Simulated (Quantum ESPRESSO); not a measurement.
# Counting the atoms in a cell of MnF₂

MnF₂, tetragonal, space group P4₂/mnm (No. 136), a = 4.807 Å and c = 3.267 Å. The picture shows the structure after relaxing cell and atoms with LDA+U in Quantum ESPRESSO.

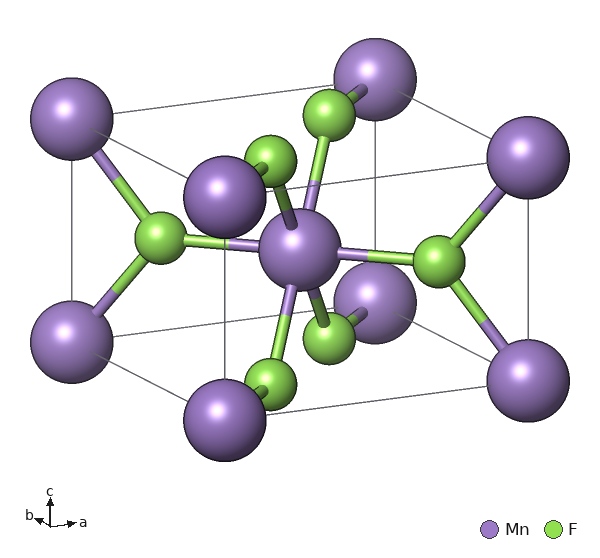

The picture shows more atoms than one cell owns: a corner is shared by eight cells, an edge by four and a face by two. That gives:

```
element        place  drawn  share of each  atoms
     Mn  at a corner      8            1/8      1
     Mn       inside      1              1      1
      F    on a face      4            1/2      2
      F       inside      2              1      2
```

So the cell holds 2 Mn and 4 F, which is two formula units of MnF₂.

Its volume is 75.48 Å³ and the atoms in it weigh 185.87 u, so the density is 185.87 × 1.6605 / 75.48 = 4.09 g/cm³.

Measured cost: 98 s on 8 MPI ranks of Arm Neoverse V2, shared host (Quantum ESPRESSO's pw.x, cell relaxation, LDA+U, spin-polarised, MnF2, 6 atoms, k-mesh 4×4×6, cutoff 612.3 eV).

[This study's Quantum ESPRESSO runs used version 7.5.]
